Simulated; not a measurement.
**Monolayer ZrBr: surface electronic structure**

Wanted: the bands by layer, the work function or ionisation potential, and valence spectra of monolayer ZrBr.

Program: an electronic-structure code. Level of theory: DFT, PBEsol, plane-wave PAW, default files, scalar-relativistic, in the first sound run; inputs show where later runs differ. Results are calculated unless marked as measured.

## Step 1: The structure

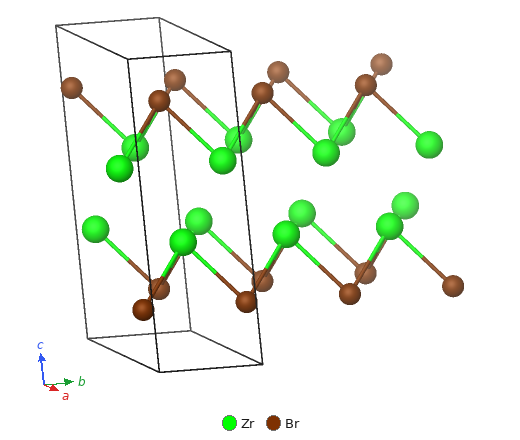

Start, viewed slightly off an axis; zirconium green, bromine brown. 1×3×1 cells are drawn. This picture shows the conventional cell, with its axes. Some periodic images of atoms are drawn too.

## Step 2: The crystal that the slab is cut from

The crystal itself, as given and without relaxation, is the reference for what the surface changes.

Input file input.yaml:

```yaml
crystal:
  lattice:
    - [3.054612485, -1.77166012, 0.0]
    - [3.054612485, 1.77166012, 0.0]
    - [-2.7029504282, 0.0, 9.6659603873]
  atoms:
    - { symbol: Zr, position: [0.27940164, 0.27940164, 0.37932237] }
    - { symbol: Zr, position: [0.72059836, 0.72059836, 0.62067763] }
    - { symbol: Br, position: [0.85905967, 0.85905967, 0.18439608] }
    - { symbol: Br, position: [0.14094033, 0.14094033, 0.81560392] }
kpoints:
  mp_grid: { grid: [8, 8, 4] }
scf:
  occupations: { method: fermi_dirac, width: 0.05 }
  n_extra_bands: 4
hamiltonian:
  xc: pbesol
  pseudopotentials: { kind: paw }
output:
  forces: true
  stress: true
```

Launch:

```console
$ dft run input.yaml --threads 2 --pin off --max-ram 4096MiB --backend cpu --events-out ev --progress --plain --runs-dir out
```

Numbers of over 12 decimals in the logs are rounded to 6 here.

The log of the run:

```text
scf.n_extra_bands = 4 over 19 filled bands (N_el = 38.0): the run solves 23 bands
Engine: dft, aarch64-unknown-linux-gnu
Pseudopotentials: kind: paw
Pseudopotential: Zr, paw, valence charge 12, recommended cutoff 420 eV (normal), Zr.paw
Pseudopotential: Br, paw, valence charge 7, recommended cutoff 420 eV (normal), Br.paw
Functional definition: PBEsol
  exchange = pbesol_x
  correlation = pbesol_c
Crystal: 4 atoms, lattice volume = 104.619 Å³
Basis set: ecut = 420 eV, 2023 PW (Γ), exchange–correlation on 48×48×144 points (8 copies of the dense FFT grid, shifted against one another)
Bands: 23, of which v1, the nominal top of the filled ones, is band 19 counted from 1 (18 counted from 0)
Symmetry: 4 space group operations
Space group: C2/m (ITA 12), of the structure as read, at distance tolerance 4.7e-5 Å
k-points: 78 of 256
Non-local potential: Zr, projectors of the file, l = 0: 3, l = 1: 2, l = 2: 2, l = 3: 2
Non-local potential: Br, projectors of the file, l = 0: 2, l = 1: 2, l = 2: 2
PAW form: soft (Blöchl's): semilocal exchange-correlation on the pseudo side does not see the compensation charge
PAW frozen core: Zr, regenerated for the run's functional, and the local potential with it (the file was generated under x = pbe(κ = 0.804, μ = 0.219515), c = pbe(β = 0.066725))
PAW frozen core: Br, regenerated for the run's functional, and the local potential with it (the file was generated under x = pbe(κ = 0.804, μ = 0.219515), c = pbe(β = 0.066725))
PAW one-centre angular grid: Zr, 590 points (default); XC on 64 Gauss nodes
PAW one-centre angular grid: Br, 110 points (default); XC on 64 Gauss nodes
Initial density: superposition of atomic densities (neutral atoms: chi_scale 0, normalization atom), corrected by the library's trained network
Initial wavefunctions: pseudopotential atomic-orbital guess
Functional: x = pbesol(κ = 0.804, μ = 0.123457), c = pbesol(β = 0.046)
SCF iter   1: F=—  HF=-13734.365708 eV  |F-HF|=—  |Δ(HF+E_count)|=         —  Δρ=3.64e-3  dr2=8.24e-3  ethr=1.77e-3  ⟨swp⟩=6.1  Hψ=8850  notcnv=0
preconditioner: auto → LDOS  [insulator: Δε(μ)=0.333 eV  Ē_g=7.474 eV  σ=0.050 eV  W_gap=0.82  n_scr=28 (ndim 8)  ℏωp=17.0 eV  f_vac=0.055  D(μ)=0.58/eV (n_scr^D=2)  ε∞_Penn≈6.2  β→1.0]
SCF iter   2: F=—  HF=-13734.371714 eV  |F-HF|=—  |Δ(HF+E_count)|=   6.01e-3  Δρ=1.70e-3  dr2=1.26e-2  ethr=2.17e-5  ⟨swp⟩=2.2  Hψ=4200  notcnv=0
SCF iter   3: F=—  HF=-13734.371345 eV  |F-HF|=—  |Δ(HF+E_count)|=   3.69e-4  Δρ=1.27e-3  dr2=1.30e-2  ethr=2.17e-5  ⟨swp⟩=2.0  Hψ=2915  notcnv=0
SCF iter   4: F=—  HF=-13734.369485 eV  |F-HF|=—  |Δ(HF+E_count)|=   1.86e-3  Δρ=5.40e-4  dr2=1.70e-3  ethr=2.17e-5  ⟨swp⟩=2.0  Hψ=2250  notcnv=0
SCF iter   5: F=—  HF=-13734.369177 eV  |F-HF|=—  |Δ(HF+E_count)|=   3.08e-4  Δρ=1.27e-4  dr2=9.70e-5  ethr=4.48e-6  ⟨swp⟩=2.0  Hψ=2165  notcnv=0
SCF iter   6: F=—  HF=-13734.369161 eV  |F-HF|=—  |Δ(HF+E_count)|=   1.55e-5  Δρ=1.72e-5  dr2=1.22e-6  ethr=2.55e-7  ⟨swp⟩=2.0  Hψ=2463  notcnv=0
SCF iter   7: F=-13734.369161 eV  HF=-13734.369161 eV  |F-HF|=1.21e-8  |Δ(HF+E_count)|=   1.95e-7  Δρ=3.67e-6  dr2=1.99e-8  ethr=2.63e-10  ⟨swp⟩=4.0  Hψ=8268  notcnv=0
SCF 1 converged in 7 iterations: F = -13734.369161 eV  dr2 = 1.99e-8
  greatest PAW one-centre occupation: 0.996 electrons in one spin orbital (limit 2), on the Zr atom at site 1 (counted from 0), in its partial waves of l = 0
SCF converged after 7 iterations
Free energy (F): -13734.369161 eV
Harris-Foulkes:  -13734.369161 eV  (|F-HF|=1.21e-8)
Internal energy: -13734.363488 eV  (E = F + TS)
E sigma→0 (E₀):  -13734.366325 eV
Entropy (-TS):   -0.005673 eV (-1.418 meV/atom)
Fermi energy:    9.600515 eV
--- Per-component energies (eV) ---
  E_band       = -303.206355
  E_kinetic    = 929.935598
  E_local      = -2745.113672  (includes V_loc(G=0)·N_el)
  E_nonlocal   = 304.037809
  E_hartree    = 990.868871
  E_xc         = -843.313813
  E_vxc        = -587.523942  (∫ρ·V_xc dr)
  E_paw        = -10205.787590  (= ΣΔE_a)
  E_vpaw       = -186.277074  (= ΣTr[D̂ρ^β])
  E_aug_tail   = 0.000043  (compensation charges beyond the density's cutoff)
  E_ewald      = -2165.506716
  E_core_change = 0.515982  (= ΣΔE_core)
  E_smearing   = -0.005673  (= −TS)
  E_closure    = 0.000000  (closes the sum)
  Σ components = -13734.369161   (vs F -13734.369161, Δ=0.00e0)
--- Forces (eV/Å), atoms counted from 1 ---
  atom   1  Zr    -0.00045248     0.00000000    -0.13962565
  atom   2  Zr     0.00045248    -0.00000000     0.13962565
  atom   3  Br     0.00746851    -0.00000000     0.28136130
  atom   4  Br    -0.00746851     0.00000000    -0.28136130
  max |Σ_I F_I| component: 0.00e0 eV/Å
--- Stress (GPa, compression-positive) ---
       -2.835313       0.000000      -0.008127
        0.000000      -2.990957       0.000000
       -0.008127       0.000000      -2.046412
  P = ⅓ Tr σ = -2.6242 GPa (-26.242 kbar)
```

Run time: 5.2 s. Hardware: 2 threads of Arm Neoverse V2, shared host; peak memory 0.45 GiB; 10 s of CPU time.

This step gave:

```
free energy             : -13734.3692 eV
energy at zero smearing : -13734.3663 eV
smearing term TS        : 0.005673 eV
Fermi energy            : 9.601 eV
symmetry operations     : 4
pressure                : -2.624 GPa
```

The largest force, 0.28 eV/Å, shows that the atoms would still move at this level, mesh and basis. At -2.6 GPa the cell is away from the equilibrium volume of this level: left free, it would shrink.

## Step 3: Relaxing the atoms

System of this step: ZrBr. The cell holds 4 atoms: 2 Br and 2 Zr. Cell: a = 3.531 Å, b = 3.531 Å, c = 21.101 Å, α = 90.0°, β = 90.0°, γ = 60.2°. It derives from ZrBr. How the cell was made: sheets cut from a layered crystal; 1 sheet. Regions: L1, 1 atom (1 Br); L2, 1 atom (1 Zr); L3, 1 atom (1 Zr); rest, 1 atom (1 Br). Vacuum lies along c.

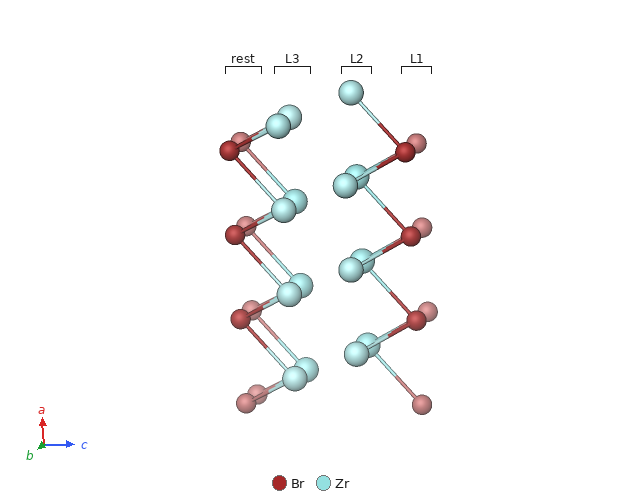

The cell of this step (bromine red, zirconium light teal). 3×1×1 cells are drawn. Some periodic images of atoms are drawn too.

The cut or typed positions aren't at rest, and spectra shift with geometry, so the relaxation comes first. A dispersion term is on.

Input file input.yaml:

```yaml
crystal:
  lattice:
    - [3.531209002, 0.0, 0.0]
    - [1.753472493, 3.065089106, 0.0]
    - [0.0, 0.0, 21.1012299776]
  atoms:
    - { symbol: Br, position: [0.780086543, 0.780086543, 0.644570482] }
    - { symbol: Zr, position: [0.44598728, 0.44598728, 0.555279488] }
    - { symbol: Zr, position: [0.111575186, 0.111575186, 0.444720512] }
    - { symbol: Br, position: [0.777475923, 0.777475923, 0.355429518] }
kpoints:
  mp_grid: { grid: [10, 10, 1] }
scf:
  occupations: { method: fermi_dirac, width: 0.05 }
  n_extra_bands: 8
hamiltonian:
  xc: pbesol
  pseudopotentials: { kind: paw }
  dispersion: d3bj
output:
  forces: true
  write_potential: true
  volumetric_format: []
relax:
  f_tol: 0.03
  max_steps: 45
```

The log of the run:

```text
[...]
Crystal: 4 atoms, lattice volume = 228.389 Å³
Basis set: ecut = 420 eV, 4433 PW (Γ), exchange–correlation on 48×48×288 points (8 copies of the dense FFT grid, shifted against one another)
Bands: 27, of which v1, the nominal top of the filled ones, is band 19 counted from 1 (18 counted from 0)
Symmetry: 4 space group operations
[...]
k-points: 31 of 100
[...]
SCF iter   1: F=—  HF=-13735.500765 eV  |F-HF|=—  |Δ(HF+E_count)|=         —  Δρ=2.52e-3  dr2=2.04e-2  ethr=1.77e-3  ⟨swp⟩=7.3  Hψ=4662  notcnv=0  defer=4
[...]
SCF iter   6: F=-13735.505291 eV  HF=-13735.505292 eV  |F-HF|=3.43e-7  |Δ(HF+E_count)|=   3.86e-6  Δρ=1.36e-5  dr2=6.99e-7  ethr=4.21e-8  ⟨swp⟩=12.8  Hψ=6953  notcnv=0
SCF 1 converged in 6 iterations: F = -13735.505291 eV  dr2 = 6.99e-7
  Residual-converged pass: ⟨swp⟩=1.0  Hψ=962  notcnv=0  max |occ|·‖R‖ = 7.1e-9 eV (tolerance 1.0e-8 eV)  dr2=6.99e-7  dr2_onsite=7.50e-9  max |Δocc| = 3.0e-10
[...]
relax step   1: F+E_penalty+E_count = -13735.50529147 eV  Δ(F+E_penalty+E_count) = +0.000e0 eV  max|allowed force component| = 3.481e-1 eV/Å  Δτ_max = 0.0000 Å  (6 SCF iters, dr2 threshold 2.25e-5 eV, accepted)
[...]
iter 1 solved again at ethr=5.85e-4 eV; its pass at ethr=3.10e-3 eV (dr2=2.22e-1 eV) is discarded
[...]
SCF iter   6: F=-13735.344853 eV  HF=-13735.344853 eV  |F-HF|=1.50e-7  |Δ(HF+E_count)|=   3.41e-7  Δρ=2.07e-5  dr2=7.66e-7  ethr=1.99e-8  ⟨swp⟩=12.3  Hψ=7380  notcnv=0
SCF 2 converged in 6 iterations: F = -13735.344853 eV  dr2 = 7.66e-7
[...]
relax step   2: F+E_penalty+E_count = -13735.34485275 eV  Δ(F+E_penalty+E_count) = +1.604e-1 eV  max|allowed force component| = 1.602e0 eV/Å  Δτ_max = 0.1943 Å  (6 SCF iters, dr2 threshold 7.57e-6 eV, rejected (line search))
[...]
SCF iter   7: F=-13735.526151 eV  HF=-13735.526151 eV  |F-HF|=2.05e-8  |Δ(HF+E_count)|=   1.02e-7  Δρ=2.58e-6  dr2=7.95e-9  ethr=2.63e-10  ⟨swp⟩=10.4  Hψ=5751  notcnv=0
SCF 3 converged in 7 iterations: F = -13735.526151 eV  dr2 = 7.95e-9
relax step   3: F+E_penalty+E_count = -13735.52615105 eV  Δ(F+E_penalty+E_count) = -2.086e-2 eV  max|allowed force component| = 3.626e-2 eV/Å  Δτ_max = 0.0564 Å  (7 SCF iters, accepted)
SCF iter   1: F=—  HF=-13735.526349 eV  |F-HF|=—  |Δ(HF+E_count)|=         —  Δρ=2.15e-4  dr2=3.64e-4  ethr=5.79e-6  ⟨swp⟩=2.5  Hψ=1862  notcnv=0  defer=27
[...]
SCF iter   5: F=-13735.526404 eV  HF=-13735.526404 eV  |F-HF|=3.82e-11  |Δ(HF+E_count)|=   1.77e-8  Δρ=3.97e-6  dr2=1.81e-8  ethr=2.63e-10  ⟨swp⟩=11.2  Hψ=6091  notcnv=0
SCF 4 converged in 5 iterations: F = -13735.526404 eV  dr2 = 1.81e-8
relax step   4: F+E_penalty+E_count = -13735.52640434 eV  Δ(F+E_penalty+E_count) = -2.533e-4 eV  max|allowed force component| = 2.134e-3 eV/Å  Δτ_max = 0.0073 Å  (5 SCF iters, accepted)
NSCF: frozen V_eff on 31 k-points
the band table was solved once a step of the walk had ended and its energy, with any forces and stress, was formed, with the checks that follow a solve (5210 applications of the Hamiltonian). They found nothing against the state; the energy, forces and stress were not computed again (output.eigenvalues in the input reference)
WARN: The output density's exchange-correlation potential varies sharply where the density is thin. Do not read a vacuum level from v_tot or v_xc, or from such a field of the output density. On a cell that repeats whose density bears no net charge and no dipole along the vacuum's axis use v_es (v_loc + v_h of the components); under efield.dipole_correction with no amplitude use v_es + v_field, which holds any externa [...]
SCF converged after 5 iterations
Free energy (F): -13735.526404 eV
[...]
Internal energy: -13735.521290 eV  (E = F + TS)
E sigma→0 (E₀):  -13735.523847 eV
Entropy (-TS):   -0.005115 eV (-1.279 meV/atom)
Fermi energy:    2.472275 eV
[...]
--- Forces (eV/Å), atoms counted from 1 ---
  atom   1  Br    -0.00015643    -0.00009073     0.00213417
  atom   2  Zr     0.00019743     0.00011451    -0.00006890
  atom   3  Zr    -0.00019743    -0.00011451     0.00006890
  atom   4  Br     0.00015643     0.00009073    -0.00213417
  max |Σ_I F_I| component: 0.00e0 eV/Å
--- Band table (eV; the first three rows and the last of 31) ---
  k-point 0: bands = [... 15 lower, -1.2015, 0.1934, 0.7670, 2.5569, 2.6088, 3.2053, 3.2185, 3.2337, ... 4 higher]
  k-point 1: bands = [... 15 lower, -1.2747, 0.3262, 0.7975, 2.2827, 2.6122, 3.1965, 3.3465, 3.3724, ... 4 higher]
  k-point 2: bands = [... 15 lower, -1.4580, 0.4442, 0.8317, 1.8101, 2.7770, 3.1318, 3.5121, 3.7342, ... 4 higher]
  k-point 30: bands = [... 15 lower, -1.9466, 0.2907, 1.2933, 1.3631, 2.5884, 3.2603, 5.5084, 5.6374, ... 4 higher]
--- Relaxed structure (4 steps of the walk, 3 accepted, 0 SCFs on fresh bases) ---
  F+E_penalty+E_count = -13735.52640434 eV   max|allowed force component| = 2.134e-3 eV/Å
  atoms:
    - { symbol: Br, position: [0.779740, 0.779740, 0.641552] }
    - { symbol: Zr, position: [0.445805, 0.445805, 0.554520] }
    - { symbol: Zr, position: [0.111757, 0.111757, 0.445480] }
    - { symbol: Br, position: [0.777822, 0.777822, 0.358448] }
```

It took 20 s on 2 threads; peak memory 0.55 GiB; 40 s of CPU time.

Step by step:

| step | energy less that of the first step (eV) | largest force component (eV/Å) |
| --- | --- | --- |
| 1 | 0.0000 | 0.3481 |
| 2 | 0.1604 | 1.6020 |
| 3 | -0.0209 | 0.0363 |
| 4 | -0.0211 | 0.0021 |

Relaxation step 2 was tried and not accepted.

The run keeps the 4 symmetry operations that it works with, so distortions that break them were not tested.

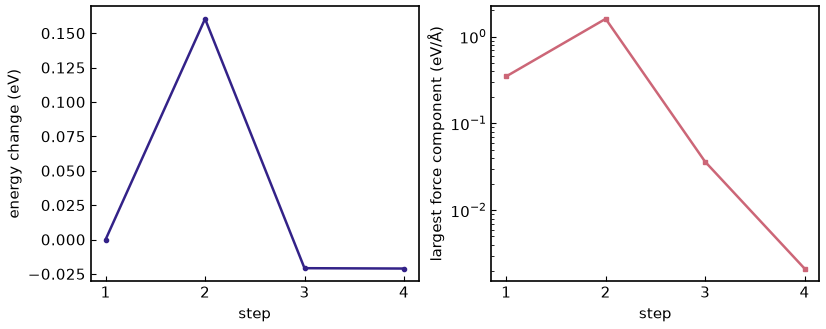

Energy and largest force along the relaxation.

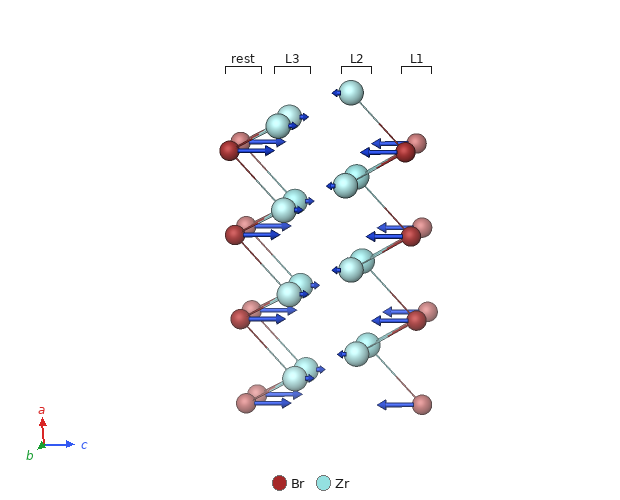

Displacements in the relaxation, exaggerated; the longest in the cell stands for 0.06 Å. 3×1×1 cells are drawn. Some periodic images of atoms are drawn too.

The atoms that moved most (Å):

| atom | dx | dy | dz | length |
| --- | --- | --- | --- | --- |
| Br4 | 0.002 | 0.001 | 0.064 | 0.064 |
| Br1 | -0.002 | -0.001 | -0.064 | 0.064 |
| Zr2 | -0.001 | -0.001 | -0.016 | 0.016 |
| Zr3 | 0.001 | 0.001 | 0.016 | 0.016 |

The relaxed structure:

```xyz
4
Lattice="3.5312 0.0000 0.0000 1.7535 3.0651 0.0000 0.0000 0.0000 21.1012" Properties=species:S:1:pos:R:3
Br    4.1207    2.3900   13.5375
Zr    2.3559    1.3664   11.7011
Zr    0.5906    0.3425    9.4002
Br    4.1105    2.3841    7.5637
```

This step gave:

```yaml
free_energy: -13735.5264 eV
energy_at_zero_smearing: -13735.5238 eV
smearing_term_ts: 0.005115 eV
fermi_energy: 2.472 eV
work_function_upper_face: 3.562 eV
work_function_lower_face: 3.562 eV
```

The relaxation ends 5.3 meV an atom lower, with a largest force component of 0.0021 eV/Å.

## Step 4: Bands by layer

The main run: bands along the zone's path, the projected DOS and the planar potential.

Input file input.yaml:

```yaml
crystal:
  lattice:
    - [3.5312090017, 2.0e-10, 0.0]
    - [1.753472493, 3.0650891064, 0.0]
    - [0.0, 0.0, 21.1012299776]
  atoms:
    - { symbol: Br, position: [0.7797404019, 0.7797404019, 0.6415518987] }
    - { symbol: Zr, position: [0.445805338, 0.445805338, 0.5545199399] }
    - { symbol: Zr, position: [0.111757128, 0.111757128, 0.4454800601] }
    - { symbol: Br, position: [0.7778220641, 0.7778220641, 0.3584481013] }
kpoints:
  mp_grid: { grid: [12, 12, 1] }
scf:
  occupations: { method: fermi_dirac, width: 0.05 }
  n_extra_bands: 8
hamiltonian:
  xc: pbesol
  pseudopotentials: { kind: paw }
output:
  forces: true
  write_potential: true
  volumetric_format: []
  efg: { contact_densities: true }
  dos:
    projected: true
    de: 0.05
    e_range: [-30, 12]
    method: { smearing: { sigma: 0.15, scheme: gaussian } }
  eigenstates:
    kpoints:
      - [0.5, 0.0, 0.0]
      - [0.45833333, 0.0, 0.0]
      - [0.41666667, 0.0, 0.0]
      - [0.375, 0.0, 0.0]
      - [0.33333333, 0.0, 0.0]
      - [0.29166667, 0.0, 0.0]
      # [... 38 more points ...]
      - [0.04545455, -0.04545455, 0.0]
      - [0.02272727, -0.02272727, 0.0]
    e_range: [-8.0, 4.0]
    unfold:
      supercell_matrix: [[1, 0, 0], [0, 1, 0], [0, 0, 1]]
      layers:
        axis: 3
        edges: [0.165867, 0.427715, 0.572285, 0.572759, 0.834133]
```

The log of the run:

```text
[...]
Zr: output.efg is read without spin–orbit coupling, which moves field gradients at and beside such atoms by some per cent and up to a factor of two; PAW files take it under magnetization.noncollinear and magnetization.spin_orbit
[...]
Crystal: 4 atoms, lattice volume = 228.389 Å³
Basis set: ecut = 420 eV, 4433 PW (Γ), exchange–correlation on 48×48×288 points (8 copies of the dense FFT grid, shifted against one another)
Bands: 27, of which v1, the nominal top of the filled ones, is band 19 counted from 1 (18 counted from 0)
Symmetry: 4 space group operations
[...]
k-points: 43 of 144
[...]
SCF iter   1: F=—  HF=-13734.361970 eV  |F-HF|=—  |Δ(HF+E_count)|=         —  Δρ=2.51e-3  dr2=2.88e-2  ethr=1.77e-3  ⟨swp⟩=7.6  Hψ=6476  notcnv=0  defer=10
[...]
SCF iter   7: F=-13734.365400 eV  HF=-13734.365400 eV  |F-HF|=9.49e-9  |Δ(HF+E_count)|=   4.65e-8  Δρ=4.09e-6  dr2=6.07e-8  ethr=2.63e-10  ⟨swp⟩=16.8  Hψ=10010  notcnv=0
SCF 1 converged in 7 iterations: F = -13734.365400 eV  dr2 = 6.07e-8
[...]
SCF converged after 7 iterations
Free energy (F): -13734.365400 eV
[...]
Internal energy: -13734.359687 eV  (E = F + TS)
E sigma→0 (E₀):  -13734.362543 eV
Entropy (-TS):   -0.005712 eV (-1.428 meV/atom)
Fermi energy:    2.475883 eV
[...]
--- Forces (eV/Å), atoms counted from 1 ---
  atom   1  Br     0.00047082     0.00027307     0.07599092
  atom   2  Zr    -0.00077048    -0.00044688     0.04244248
  atom   3  Zr     0.00077048     0.00044688    -0.04244248
  atom   4  Br    -0.00047082    -0.00027307    -0.07599092
  max |Σ_I F_I| component: 1.39e-17 eV/Å
--- PAW observables at the nuclei: V_zz in 10²¹ V/m², potentials from the cell's mean, atoms counted from 1 ---
  atom   1  Br V_zz =    +1.923188   η = 0.1574   by run symmetry: allowed
            electrostatic potential = -4901.374879 V   contact ρ = 292713.686634 e/Å³
  atom   2  Zr V_zz =    -1.829324   η = 0.0764   by run symmetry: allowed
            electrostatic potential = -5915.119524 V   contact ρ = 489716.912950 e/Å³
  atom   3  Zr V_zz =    -1.829324   η = 0.0764   by run symmetry: allowed
            electrostatic potential = -5915.119524 V   contact ρ = 489716.912950 e/Å³
  atom   4  Br V_zz =    +1.923188   η = 0.1574   by run symmetry: allowed
            electrostatic potential = -4901.374879 V   contact ρ = 292713.686634 e/Å³
--- Band table (eV; the first three rows and the last of 43) ---
  k-point 0: bands = [... 15 lower, -1.2016, 0.1935, 0.7671, 2.5572, 2.6089, 3.2054, 3.2185, 3.2340, ... 4 higher]
  k-point 1: bands = [... 15 lower, -1.2546, 0.2974, 0.7904, 2.3571, 2.6036, 3.1974, 3.3205, 3.3324, ... 4 higher]
  k-point 2: bands = [... 15 lower, -1.3875, 0.4162, 0.8227, 1.9630, 2.7016, 3.1832, 3.4232, 3.5916, ... 4 higher]
  k-point 42: bands = [... 15 lower, -1.9467, 0.2907, 1.2935, 1.3632, 2.5884, 3.2604, 5.5087, 5.6375, ... 4 higher]
```

The job ended after 16 s (2 threads; peak memory 0.62 GiB; 32 s of CPU time).

Numbers from this step:

```yaml
free_energy: -13734.3654 eV
energy_at_zero_smearing: -13734.3625 eV
smearing_term_ts: 0.005712 eV
fermi_energy: 2.476 eV
zero_of_energy: Fermi level
share_of_occupied_states_in_no_projected_shell: 0.0082 of the occupied states in the window
dos_at_the_fermi_level: 0.801 states/eV/cell
work_function_upper_face: 3.558 eV
work_function_lower_face: 3.558 eV
```

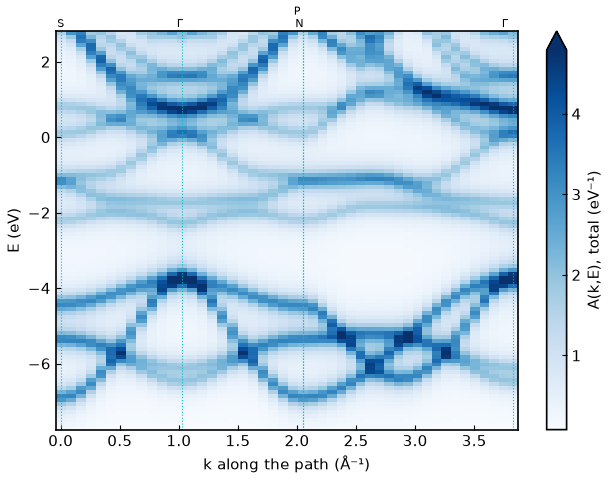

A(k,E), total over k along the path and E. Zero: Fermi level.

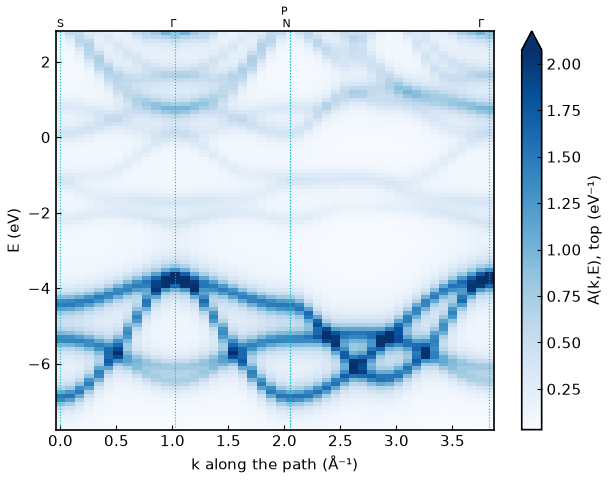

A(k,E), top over k along the path and E. Zero: Fermi level.

(Part 1 of 3 ends here.)

[Logs are printed without paths, hosts, clocks, repeated set-up lines and the standing remarks that a program may print on its own settings, such as how far it seeks lower states.]

[Hosts, paths, dates, database ids (printed as entryN), source tags and the programs' standing remarks are cut or masked in the printed files.]

[Maps of the electrostatic potential energy from the program leave out the sawtooth potential of an applied field or a dipole correction, so their vacuum need not be flat; work functions include it.]
